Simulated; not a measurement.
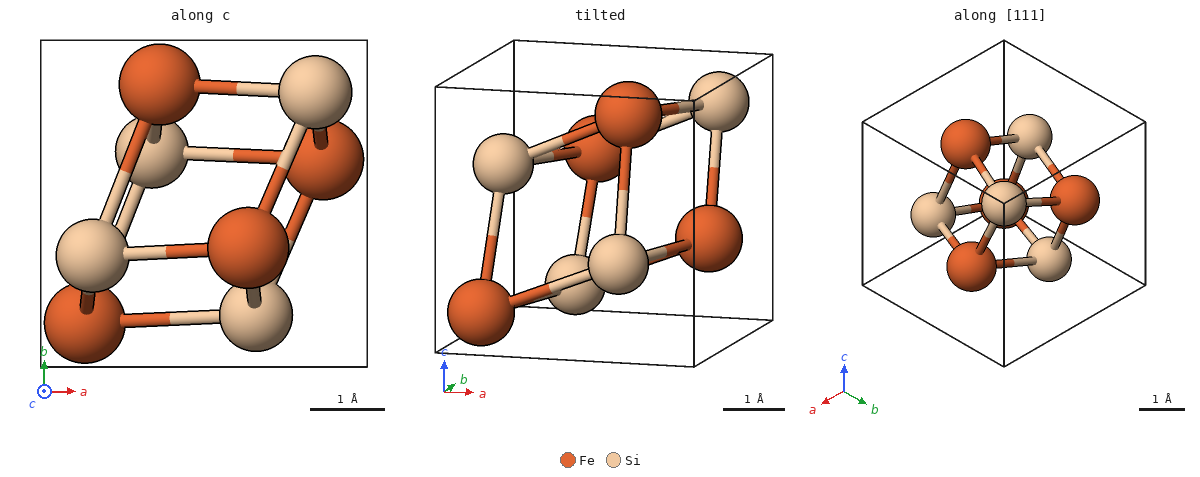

The crystal in a ball-and-stick representation, seen along the c axis, slightly off an axis and along [111]. One conventional unit cell is outlined, and atoms on its boundary appear in each equivalent place.

Lattice parameters: a = 4.47 Å, b = 4.47 Å, c = 4.47 Å, α = 90.00°, β = 90.00°, γ = 90.00°.

What ratio of elements does the structure have?

Answer. FeSi. The cell holds 4 Fe, 4 Si, counting shared atoms by their share.

Identify the space group.

Answer. P2_13 (No. 198), with Fe on 4a and Si on 4a.

In how many dimensions do the bonds extend?

Answer. The bonds build a three-dimensional framework.

The model was built from a structure as deposited in the Crystallography Open Database. Earlier steps of the study may have refined or changed the cell and positions. A calculation with the program used it as input.

The run behind this (8 atoms in its input) needed 2.3 min of wall time on 4 threads of Arm Neoverse V2, with a peak memory of 2.5 GiB. The host was shared with other jobs. The program was a development build.
